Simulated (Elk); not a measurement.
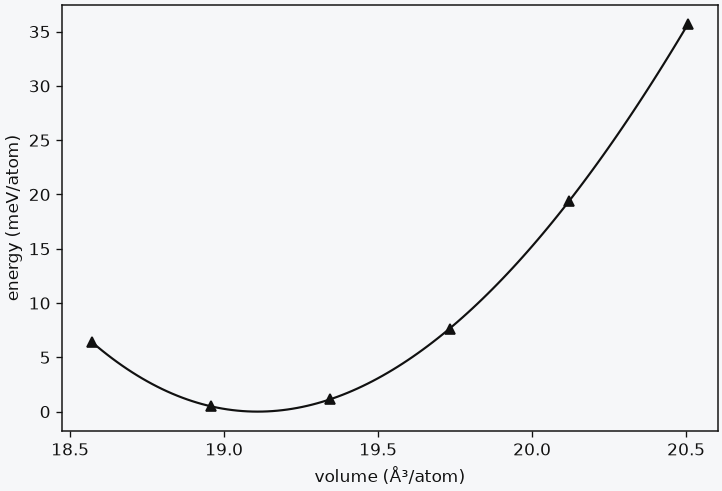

The figure shows the energy against volume for ThSi₂, space group P6/mmm (No. 191).

The given structure:
```
CELL_PARAMETERS angstrom
3.98500 0.00000 0.00000
-1.99250 3.45111 0.00000
0.00000 0.00000 4.22000
ATOMIC_POSITIONS crystal
Th 0.00000 0.00000 0.00000
Si 0.66667 0.33333 0.50000
Si 0.33333 0.66667 0.50000
```

Calculation (Elk 11.2.3 (patched build)): all-electron LAPW DFT, no spin polarisation; energies at scaled volumes of the given cell, shape and fractions fixed, counted from the fit's minimum, third-order Birch-Murnaghan fit. Level: BP86 with D3(BJ).

k mesh 6×6×5; occupations Fermi–Dirac; smearing width 0.05 eV; potentials APW+lo; program settings rgkmax 8.

This calculation gives: equilibrium volume 19.11 Å³/atom and bulk modulus 128 GPa.

Now the level changes from BP86 with D3(BJ) to BP86 with D3. How do these quantities change?

The equilibrium volume rises from 19.11 to 19.83 Å³/atom (+3.8 %) and the bulk modulus falls from 128 to 108 GPa (−16 %).

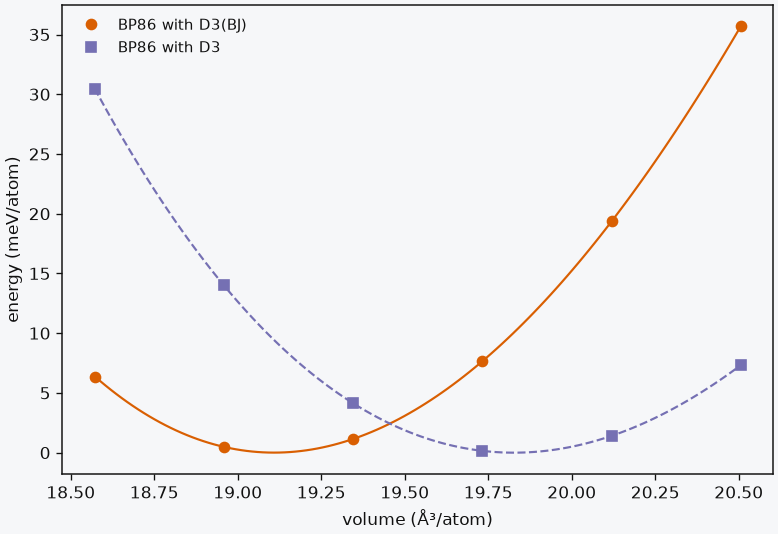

The two results together.

For both, limits of the calculation: basis light for moduli; spin-orbit coupling left out, heavy elements; shape and atomic fractions are frozen while scaling, which makes layered, chain and framework solids too stiff.

V0 and the bulk modulus come from third-order Birch–Murnaghan fits.

Run time: the BP86+D3(BJ) equation of state behind this (3 atoms in its input) took 2.3 min of wall time on 4 threads of Arm Neoverse N1. The host was shared with other jobs.
